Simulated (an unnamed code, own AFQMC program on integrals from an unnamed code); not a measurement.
# GaNS (singlet): quantum Monte Carlo beside coupled cluster at distance Ga1–N3 = 1.919 Å, cc-pVDZ

How near does AFQMC come to the top of the ladder for GaNS (singlet)?

Method: cc-pVDZ, frozen cores; program: unnamed code, Gaussian basis, and an in-house AFQMC program on its integrals; all values are calculated.

Plan: PBE (unrestricted); r2SCAN (unrestricted); PBE0 (unrestricted); B3LYP (unrestricted); wB97M-V (unrestricted); B2PLYP (unrestricted); CCSD(T) on RHF; CCSDT(Q) on RHF; Phaseless AFQMC, CISD trial on RHF; Phaseless AFQMC, single-determinant trial on RHF; Phaseless AFQMC, first-order trial on RHF; Free-projection AFQMC, CISD trial on RHF; UHF; CCSD(T) on UHF; CCSDT(Q) on UHF; Phaseless AFQMC, single-determinant trial on UHF; Free-projection AFQMC, CISD trial on UHF; Phaseless AFQMC, first-order trial on UHF; Free-projection AFQMC, CISD trial on UHF.

8 further runs of the same task are left out: 8 that didn't finish. Runs told in other sessions of the task aren't counted.

## Step 1: What is computed

The geometry derives from a PBE0/def2-TZVP stationary point (not a proven minimum). One bond is set to the value named and the two fragments are kept rigid. No spin-orbit coupling is included. The filled d shell of Ga may be among the frozen orbitals whatever the setting's name suggests.

3 atoms, charge 0, spin multiplicity 1.

Atoms are counted from 1 here; the program's logs count them from 0.

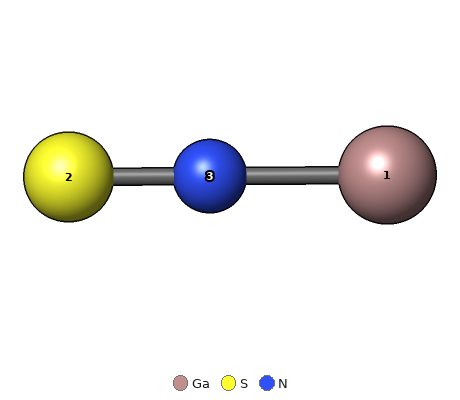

The structure; gallium pink, sulfur yellow, nitrogen blue; atoms are numbered from 1 in the order of the file.

## Step 2: PBE (unrestricted)

File in.yaml:

```yaml
crystal:
  periodic: [false, false, false]
  atoms:
    - {symbol: Ga, position_ang: [0.000000, 0.000000, -1.788100]}
    - {symbol: S, position_ang: [0.000000, 0.000000, 1.657200]}
    - {symbol: N, position_ang: [0.000000, 0.000000, 0.130900]}
basis:
  gaussian: {orbitals: cc-pVDZ}
magnetization: {spin_polarized: true, initial_magnetization: 0}
hamiltonian: {xc: {name: PBE}}
output: {orbitals: {seedname: orbitals}}
```

Command:

```console
> dft run in.yaml --threads 1 --pin off --events-out ev --progress --plain --max-ram 1382MiB
```

Log:

```text
Functional definition: PBE
  name "PBE"
  cite "Perdew, Burke & Ernzerhof, Phys. Rev. Lett. 77, 3865 (1996) doi:10.1103/PhysRevLett.77.3865"
  parent pbe
  parameter kappa = 0.804
  parameter beta = 0.06672455060314922
  exchange = pbe_x(kappa = kappa, mu = beta*pi^2/3)
  correlation = pbe_c(beta = beta)
654 factors; integrals over basis functions are off by at most 1.1e-3 eV
mean field evaluation 1: about -64677.1235 eV, gradient 4.6e1 eV
mean field evaluation 2: about -64599.4433 eV, gradient 1.0e2 eV
mean field evaluation 4: about -64686.2135 eV, gradient 7.3e0 eV
mean field evaluation 8: about -64686.5841 eV, gradient 2.3e0 eV
mean field evaluation 16: about -64686.6154 eV, gradient 3.1e-5 eV
mean field evaluation 32: about -64685.2663 eV, gradient 1.4e1 eV
mean field evaluation 64: about -64684.3811 eV, gradient 2.8e-4 eV
mean field evaluation 96: about -64687.2917 eV, gradient 4.3e-1 eV
mean field evaluation 128: about -64686.5352 eV, gradient 3.2e0 eV
mean field -64687.29605008 eV, -2377.2142832164 hartree, gradient 1.6e-5 eV, S^2 1.002546; 9 other end points of the search recorded, 0 dependent functions left out
reference -64687.29608105 eV, -2377.2142843546 hartree; 27, 27 occupied and 32, 32 virtual orbitals, 654 factors
Total energy: -64687.29608105 eV, -2377.2142843546 hartree
```

It took 25 s on 1 thread of Arm Neoverse N1, shared host.

From the report: ⟨S²⟩ of the determinant 1.003 (pure singlet: 0.00). The determinant of PBE (⟨S²⟩ 1.00) is far from a pure spin state, so its energy mixes those of several spin states; that is harmless only where they are near-degenerate.

## Step 3: r2SCAN (unrestricted)

Edit in.yaml of step 2 so:

```diff
@@ -9,3 +9,2 @@
 magnetization: {spin_polarized: true, initial_magnetization: 0}
-hamiltonian: {xc: {name: PBE}}
-output: {orbitals: {seedname: orbitals}}
+hamiltonian: {xc: {name: r2SCAN}}
```

Same command.

Log, cut to the lines that bear on the results:

```text
Functional definition: r2SCAN
  name "r2SCAN"
  cite "Furness, Kaplan, Ning, Perdew & Sun, J. Phys. Chem. Lett. 11, 8208 (2020) doi:10.1021/acs.jpclett.0c02405"
  cite "Furness, Kaplan, Ning, Perdew & Sun, J. Phys. Chem. Lett. 11, 9248 (2020) doi:10.1021/acs.jpclett.0c03077"
  parent r2scan
[...]
654 factors; integrals over basis functions are off by at most 1.1e-3 eV
[...]
mean field -64699.40244902 eV, -2377.6591851715 hartree, gradient 2.2e-5 eV, S^2 1.005019; 10 other end points of the search recorded, 0 dependent functions left out
reference -64699.40246064 eV, -2377.6591855985 hartree; 27, 27 occupied and 32, 32 virtual orbitals, 654 factors
Total energy: -64699.40246064 eV, -2377.6591855985 hartree
```

Run time: 66 s. Hardware: 1 thread of Arm Neoverse N1, shared host.

From the report: ⟨S²⟩ of the determinant 1.005 (pure singlet: 0.00). The determinant of r2SCAN (⟨S²⟩ 1.01) is far from a pure spin state, so its energy mixes those of several spin states; that is harmless only where they are near-degenerate.

## Step 4: PBE0 (unrestricted)

Edit in.yaml of step 3 so:

```diff
@@ -9,2 +9,3 @@
 magnetization: {spin_polarized: true, initial_magnetization: 0}
-hamiltonian: {xc: {name: r2SCAN}}
+hamiltonian: {xc: {name: PBE0}}
+output: {orbitals: {seedname: orbitals}}
```

Launched as before.

Log, cut to the lines that bear on the results:

```text
Functional definition: PBE0
  name "PBE0"
  cite "Adamo & Barone, J. Chem. Phys. 110, 6158 (1999) doi:10.1063/1.478522"
  cite "Perdew, Burke & Ernzerhof, Phys. Rev. Lett. 77, 3865 (1996) doi:10.1103/PhysRevLett.77.3865"
  parent pbe
[...]
654 factors; integrals over basis functions are off by at most 1.1e-3 eV
[...]
mean field -64688.91520984 eV, -2377.2737862401 hartree, gradient 6.3e-5 eV, S^2 1.005297; 5 other end points of the search recorded, 0 dependent functions left out
reference -64688.91523339 eV, -2377.2737871056 hartree; 27, 27 occupied and 32, 32 virtual orbitals, 654 factors
Total energy: -64688.91523339 eV, -2377.2737871056 hartree
```

Wall time 21 s (1 thread of Arm Neoverse N1, shared host).

From the report: ⟨S²⟩ of the determinant 1.005 (pure singlet: 0.00). The determinant of PBE0 (⟨S²⟩ 1.01) is far from a pure spin state, so its energy mixes those of several spin states; that is harmless only where they are near-degenerate.

## Step 5: B3LYP (unrestricted)

Edit in.yaml of step 4 so:

```diff
@@ -9,3 +9,2 @@
 magnetization: {spin_polarized: true, initial_magnetization: 0}
-hamiltonian: {xc: {name: PBE0}}
-output: {orbitals: {seedname: orbitals}}
+hamiltonian: {xc: {name: B3LYP}}
```

The command is unchanged.

Log, cut to the lines that bear on the results:

```text
Functional definition: B3LYP
  name "B3LYP"
  cite "Stephens, Devlin, Chabalowski & Frisch, J. Phys. Chem. 98, 11623 (1994) doi:10.1021/j100096a001"
  cite "Becke, Phys. Rev. A 38, 3098 (1988) doi:10.1103/PhysRevA.38.3098"
  cite "Lee, Yang & Parr, Phys. Rev. B 37, 785 (1988) doi:10.1103/PhysRevB.37.785"
  cite "Vosko, Wilk & Nusair, Can. J. Phys. 58, 1200 (1980) doi:10.1139/p80-159"
[...]
654 factors; integrals over basis functions are off by at most 1.1e-3 eV
[...]
mean field -64703.19449435 eV, -2377.7985402668 hartree, gradient 2.5e-5 eV, S^2 1.004341; 5 other end points of the search recorded, 0 dependent functions left out
reference -64703.19469728 eV, -2377.7985477247 hartree; 27, 27 occupied and 32, 32 virtual orbitals, 654 factors
Total energy: -64703.19469728 eV, -2377.7985477247 hartree
```

It took 22 s on 1 thread of Arm Neoverse N1, shared host.

From the report: ⟨S²⟩ of the determinant 1.004 (pure singlet: 0.00). The determinant of B3LYP (⟨S²⟩ 1.00) is far from a pure spin state, so its energy mixes those of several spin states; that is harmless only where they are near-degenerate.

## Step 6: wB97M-V (unrestricted)

Edit in.yaml of step 5 so:

```diff
@@ -9,2 +9,3 @@
 magnetization: {spin_polarized: true, initial_magnetization: 0}
-hamiltonian: {xc: {name: B3LYP}}
+hamiltonian: {xc: {name: wB97M-V}}
+output: {orbitals: {seedname: orbitals}}
```

The command is unchanged.

Log, cut to the lines that bear on the results:

```text
Functional definition: wB97M-V
  name "wB97M-V"
  cite "Mardirossian & Head-Gordon, J. Chem. Phys. 144, 214110 (2016) doi:10.1063/1.4952647"
  cite "Becke, J. Chem. Phys. 107, 8554 (1997) doi:10.1063/1.475007"
  cite "Vydrov & Van Voorhis, J. Chem. Phys. 133, 244103 (2010) doi:10.1063/1.3521275"
  # Of w^i u^j: cxij and so on, Table III.
[...]
  gx(w, u) = 1 - cx + cx01*u + cx10*w
  gss(w, u) = css00 + css04*u^4 + css10*w + css20*w^2 + css43*w^4*u^3
  gos(w, u) = cos00 + cos10*w + (cos20 + cos21*u)*w^2 + (cos60 + cos61*u)*w^6
[...]
      + integral(e_c_pw_mod_opposite_spin*gos(b97_w_opposite, b97_u_opposite)) + vv10(b, c)
654 factors; integrals over basis functions are off by at most 1.1e-3 eV
163 factors; integrals over basis functions are off by at most 7.1e-6 eV
[...]
mean field -64697.51987770 eV, -2377.5900019515 hartree, gradient 3.4e-5 eV, S^2 1.002667; 4 other end points of the search recorded, 0 dependent functions left out
reference -64697.51991230 eV, -2377.5900032229 hartree; 27, 27 occupied and 32, 32 virtual orbitals, 654 factors
Total energy: -64697.51991230 eV, -2377.5900032229 hartree
```

It took 82 s on 1 thread of Arm Neoverse N1, shared host; peak memory 0.28 GiB.

From the report: ⟨S²⟩ of the determinant 1.003 (pure singlet: 0.00). The determinant of wB97M-V (⟨S²⟩ 1.00) is far from a pure spin state, so its energy mixes those of several spin states; that is harmless only where they are near-degenerate.

## Step 7: B2PLYP (unrestricted)

Edit in.yaml of step 6 so:

```diff
@@ -9,3 +9,3 @@
 magnetization: {spin_polarized: true, initial_magnetization: 0}
-hamiltonian: {xc: {name: wB97M-V}}
-output: {orbitals: {seedname: orbitals}}
+hamiltonian: {xc: {name: B2PLYP}}
+correlation: {electrons: outside_noble_gas}
```

Launched as before.

Log, cut to the lines that bear on the results:

```text
Functional definition: B2PLYP
  name "B2PLYP"
  cite "Grimme, J. Chem. Phys. 124, 034108 (2006) doi:10.1063/1.2148954"
  cite "Becke, Phys. Rev. A 38, 3098 (1988) doi:10.1103/PhysRevA.38.3098"
  cite "Lee, Yang & Parr, Phys. Rev. B 37, 785 (1988) doi:10.1103/PhysRevB.37.785"
[...]
654 factors; integrals over basis functions are off by at most 1.1e-3 eV
[...]
mean field -64681.92527947 eV, -2377.0169110370 hartree, gradient 2.4e-6 eV, S^2 1.010748; 4 other end points of the search recorded, 0 dependent functions left out
20 core orbitals not correlated, not the lowest: weight in the atoms' cores, before any rotation towards them, 0.611 or more for the frozen orbitals, at most 0.379 for the correlated occupied ones
reference -64681.92540818 eV, -2377.0169157668 hartree; 7, 7 occupied and 32, 32 virtual orbitals, 654 factors
second order -11.08013349 eV of doubles, -0.00000000 eV of singles
Total energy: -64684.91704422 eV, -2377.1268563635 hartree
```

It took 18 s on 1 thread of Arm Neoverse N1, shared host.

From the report: ⟨S²⟩ of the determinant 1.011 (pure singlet: 0.00). The determinant of B2PLYP (⟨S²⟩ 1.01) is far from a pure spin state, so its energy mixes those of several spin states; that is harmless only where they are near-degenerate.

## Step 8: CCSD(T) on RHF

Edit in.yaml of step 7 so:

```diff
@@ -8,4 +8,3 @@
   gaussian: {orbitals: cc-pVDZ}
-magnetization: {spin_polarized: true, initial_magnetization: 0}
-hamiltonian: {xc: {name: B2PLYP}}
-correlation: {electrons: outside_noble_gas}
+magnetization: {spin_polarized: false}
+correlation: {method: ccsd_t, electrons: outside_noble_gas, hamiltonian_folder: ham}
```

Launched as before.

Log, cut to the lines that bear on the results:

```text
Functional definition: HF
  name "HF"
  cite "Fock, Z. Phys. 61, 126 (1930) doi:10.1007/BF01340294"
  parent pbe
[...]
654 factors; integrals over basis functions are off by at most 1.1e-3 eV
[...]
mean field -64630.52443905 eV, -2375.1279649924 hartree, gradient 3.1e-6 eV, S^2 0.000000; 3 other end points of the search recorded, 0 dependent functions left out; unrestricted orbitals would lower it
[...]
unrestricted determinant -64631.55058837 eV, -2375.1656752842 hartree, S^2 1.0253
20 core orbitals not correlated: weight in the atoms' cores, before any rotation towards them, 0.878 or more for the frozen orbitals, at most 0.118 for the correlated occupied ones
reference -64630.52443905 eV, -2375.1279649924 hartree; 7, 7 occupied and 32, 32 virtual orbitals, 654 factors
second order -9.09543400 eV of doubles, -0.00000000 eV of singles
cycle   1  -9.19129732 eV  change   -9.6e-2 eV  update   1.2e-1
[...]
cycle  14  -9.76914969 eV  change   -7.2e-6 eV  update   3.7e-6
perturbative correction -0.44530981 eV, -0.0163648336 hartree
Total energy: -64640.73889855 eV, -2375.5033394552 hartree
```

Wall time 5.5 s (1 thread of Arm Neoverse N1, shared host).

From the report: correlation -10.2145 eV; T1 0.030; largest double amplitude 0.08.

This run also writes the integrals to the folder ham.

## Step 9: CCSDT(Q) on RHF

Edit in.yaml of step 8 so:

```diff
@@ -9,2 +9,2 @@
 magnetization: {spin_polarized: false}
-correlation: {method: ccsd_t, electrons: outside_noble_gas, hamiltonian_folder: ham}
+correlation: {method: ccsdt_q, electrons: outside_noble_gas}
```

The command is unchanged.

Log, cut to the lines that bear on the results:

```text
Functional definition: HF
  name "HF"
  cite "Fock, Z. Phys. 61, 126 (1930) doi:10.1007/BF01340294"
  parent pbe
[...]
1144 factors; integrals over basis functions are off by at most 1.5e-7 eV
[...]
mean field -64630.52463224 eV, -2375.1279720918 hartree, gradient 3.1e-6 eV, S^2 0.000000; 4 other end points of the search recorded, 0 dependent functions left out; unrestricted orbitals would lower it
unrestricted determinant -64631.55081281 eV, -2375.1656835321 hartree, S^2 1.0253
20 core orbitals not correlated: weight in the atoms' cores, before any rotation towards them, 0.878 or more for the frozen orbitals, at most 0.118 for the correlated occupied ones
reference -64630.52463224 eV, -2375.1279720918 hartree; 7, 7 occupied and 32, 32 virtual orbitals, 1144 factors
second order -9.09547535 eV of doubles, -0.00000000 eV of singles
cycle   1  -9.19132143 eV  change   -9.6e-2 eV  update   1.4e-1
[...]
cycle   8  -10.27414776 eV  change   -2.4e-7 eV  update   2.4e-7
perturbative correction -0.11904685 eV, -0.0043748909 hartree
Total energy: -64640.91782685 eV, -2375.5099149489 hartree
```

Run time: 54 s. Hardware: 1 thread of Arm Neoverse N1, shared host; peak memory 0.4 GiB.

From the report: correlation -10.3932 eV; T1 0.032; largest double amplitude 0.30.

## Step 10: Phaseless AFQMC, CISD trial on RHF

It reads the integrals that the CCSD(T) run on this determinant wrote.

Command:

```console
> afqmc ham --method phaseless --trial cisd --walkers 60 --populations 1 --least-time 40 --time-step 0.005 --steps-per-block 50 --equilibration-blocks 28 --max-blocks 300 --target-error 0.00045 --factor-cut 1e-05 --seed 5426 --release-times 0.24,0.51,0.99,1.62,2.4 --release-step 0.03 --release-every 4 --taylor-order 6
```

Log:

```text
orbitals 39  electrons 7 7  factors 295 of 654
reference energy -2375.12796499 Eh
CCSD correlation -0.35900939 Eh in 14 cycles, weight of the determinant in the CISD state 0.8071
energy of the start -2375.486974 Eh
 block  time / (1/Eh)  mean weight  energy / Eh
     1     0.250  1.0007  -2375.479413
     2     0.500  1.0007  -2375.482833
     3     0.750  0.9998  -2375.486936
     4     1.000  0.9995  -2375.488684
     5     1.250  1.0023  -2375.488142
     6     1.500  1.0025  -2375.487296
     7     1.750  0.9991  -2375.487648
     8     2.000  1.0003  -2375.487735
     9     2.250  0.9992  -2375.494720
    10     2.500  0.9998  -2375.498431
    17     4.250  0.9964  -2375.504637
    25     6.250  1.0006  -2375.493605
    33     8.250  0.9994  -2375.499059
    41    10.250  0.9956  -2375.507767
    49    12.250  1.0015  -2375.501555
    57    14.250  0.9990  -2375.498363
    65    16.250  1.0005  -2375.495410
    73    18.250  0.9997  -2375.495042
    81    20.250  0.9983  -2375.496315
    89    22.250  0.9995  -2375.501804
    97    24.250  0.9993  -2375.496298
   105    26.250  0.9984  -2375.501912
   113    28.250  1.0007  -2375.511438
   121    30.250  1.0005  -2375.506039
   129    32.250  0.9967  -2375.505965
   137    34.250  0.9989  -2375.530337
   145    36.250  1.0022  -2375.487338
   153    38.250  1.0012  -2375.515781
   161    40.250  1.0000  -2375.493909
   169    42.250  0.9998  -2375.495477
   177    44.250  1.0006  -2375.512657
   185    46.250  1.0010  -2375.496075
   193    48.250  1.0021  -2375.515516
   201    50.250  0.9979  -2375.502532
   209    52.250  0.9986  -2375.495772
   217    54.250  1.0003  -2375.511253
   225    56.250  1.0004  -2375.513663
   233    58.250  0.9987  -2375.506543
   241    60.250  1.0029  -2375.508296
   249    62.250  1.0030  -2375.503654
   257    64.250  1.0045  -2375.509432
   265    66.250  0.9988  -2375.518267
   273    68.250  1.0015  -2375.503990
   281    70.250  0.9877  -2375.504918
   289    72.250  0.9994  -2375.497962
   297    74.250  0.9975  -2375.520081
   305    76.250  1.0036  -2375.499870
   313    78.250  1.0008  -2375.522864
   321    80.250  0.9997  -2375.525558
blocks merged  error / Eh  count
     1  0.000605  300
     2  0.000693  150
     4  0.000801  75
     8  0.000885  37
    16  0.000791  18
    32  0.000988  9
released: time / (1/Eh)  energy / Eh  error  mean overlap
  0.24  -2375.507032  0.001134  0.9938
  0.51  -2375.508086  0.001042  0.9993
  0.99  -2375.508460  0.001351  1.0075
  1.62  -2375.507718  0.001634  1.0242
  2.40  -2375.505591  0.001993  1.0277
energy -2375.505618 +/- 0.000885 Eh
```

Energy -64640.8009 ± 0.0241 eV. Caveats: constraint bias not in the error; error above the target.

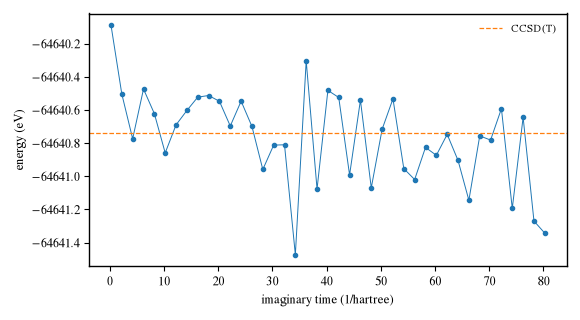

Block energies along the walk.

## Step 11: Phaseless AFQMC, single-determinant trial on RHF

It reads the integrals that the CCSD(T) run on this determinant wrote.

Command:

```console
> afqmc ham --method phaseless --trial hf --walkers 120 --populations 1 --least-time 40 --time-step 0.005 --steps-per-block 20 --equilibration-blocks 112 --max-blocks 600 --target-error 0.00135 --factor-cut 1e-05 --seed 9048 --taylor-order 6
```

Log:

```text
orbitals 39  electrons 7 7  factors 295 of 654
reference energy -2375.12796499 Eh
CCSD correlation -0.35900939 Eh in 14 cycles, weight of the determinant in the CISD state 0.8071
energy of the start -2375.127965 Eh
 block  time / (1/Eh)  mean weight  energy / Eh
     1     0.100  1.0037  -2375.196469
     2     0.200  1.0029  -2375.249181
     3     0.300  1.0011  -2375.291586
     4     0.400  1.0017  -2375.348190
     5     0.500  0.9999  -2375.363175
     6     0.600  1.0037  -2375.380072
     7     0.700  0.9993  -2375.391973
     8     0.800  1.0028  -2375.419740
     9     0.900  0.9987  -2375.412014
    10     1.000  1.0000  -2375.418572
    18     1.800  0.9987  -2375.504667
    35     3.500  0.9995  -2375.510477
    52     5.200  0.9987  -2375.482352
    69     6.900  1.0010  -2375.486945
    86     8.600  1.0001  -2375.476725
   103    10.300  0.9982  -2375.490251
   120    12.000  0.9997  -2375.539380
   137    13.700  1.0008  -2375.467528
   154    15.400  1.0009  -2375.511491
   171    17.100  0.9995  -2375.459608
   188    18.800  1.0018  -2375.504295
   205    20.500  0.9998  -2375.539060
   222    22.200  1.0007  -2375.538255
   239    23.900  1.0011  -2375.489600
   256    25.600  0.9997  -2375.502515
   273    27.300  1.0025  -2375.563297
   290    29.000  1.0025  -2375.494281
   307    30.700  0.9980  -2375.478205
   324    32.400  1.0002  -2375.477745
   341    34.100  1.0011  -2375.481677
   358    35.800  1.0014  -2375.561378
   375    37.500  0.9996  -2375.514975
   392    39.200  1.0007  -2375.470554
   409    40.900  1.0007  -2375.545054
   426    42.600  1.0008  -2375.518054
   443    44.300  1.0013  -2375.520719
   460    46.000  0.9982  -2375.476339
   477    47.700  1.0011  -2375.459541
   494    49.400  1.0017  -2375.486439
   511    51.100  1.0003  -2375.463722
   528    52.800  0.9975  -2375.470630
   545    54.500  1.0003  -2375.478781
   562    56.200  0.9983  -2375.536177
   579    57.900  0.9995  -2375.533476
   596    59.600  1.0024  -2375.507686
   613    61.300  0.9997  -2375.490291
   630    63.000  0.9990  -2375.480156
   647    64.700  1.0016  -2375.514231
   664    66.400  1.0001  -2375.537798
   681    68.100  0.9990  -2375.487850
   698    69.800  0.9989  -2375.513928
blocks merged  error / Eh  count
     1  0.001400  600
     2  0.001864  300
     4  0.002446  150
     8  0.003017  75
    16  0.003381  37
    32  0.003856  18
    64  0.004824  9
energy -2375.507639 +/- 0.003856 Eh
```

Energy -64640.8559 ± 0.1049 eV. Caveats: constraint bias not in the error; error above the target. The error still grows with block length (0.0920 to 0.1313 eV), so the bar may be too small.

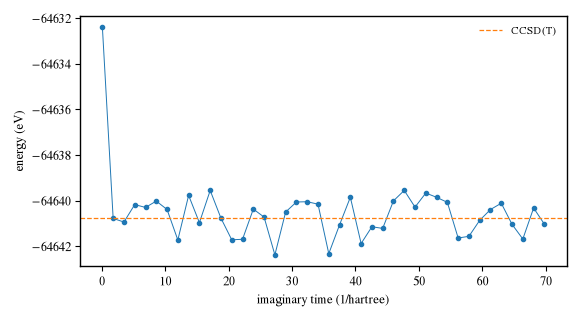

Block energies along the walk.

(Continued in part 2 of 2.)
